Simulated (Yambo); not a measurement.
# Excitons in the absorption of SrTiO₃

Tausonite (SrTiO₃), cubic, space group Pm3̄m (No. 221), a = 3.905 Å. Yambo solved the Bethe–Salpeter equation on PBE bands, whose empty ones were raised by 1.63 eV, with 10 filled and 10 empty bands (spin–orbit coupling is included, and each band holds one electron). The dashed curve leaves the interaction of electron and hole out. All lines were widened by a Gaussian of 0.67 eV.

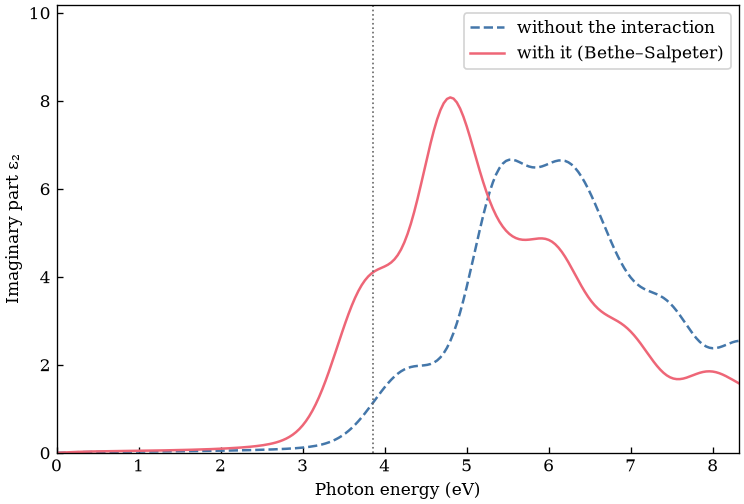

The dotted line marks the smallest vertical gap on the mesh, 3.86 eV. The run's lowest bright exciton lies at 3.60 eV, 0.26 eV below that gap: an electron and a hole bound to each other. The wide lines of the plot merge it with its neighbours. The interaction adds strength to the first part of the spectrum.

On a mesh of 6 × 6 × 6 k-points a binding energy isn't settled, but the trend is clear. All energies rest on the gap that was put in, which can be off by over 1 eV. Only the bands nearest the gap take part, so both curves lack strength, most of all at high energy.

Unless a measurement is named, the values are calculated.

The run (Yambo, BSE, from stored screening, PBE, spin-orbit, SrTiO3, 5 atoms, k-mesh 6×6×6, cutoff 76 Ry, 10 empty bands) took 8.4 min on 4 MPI ranks × 2 threads of AMD EPYC 7R43 (Zen 3), shared host. The earlier runs whose files it reads are not counted.
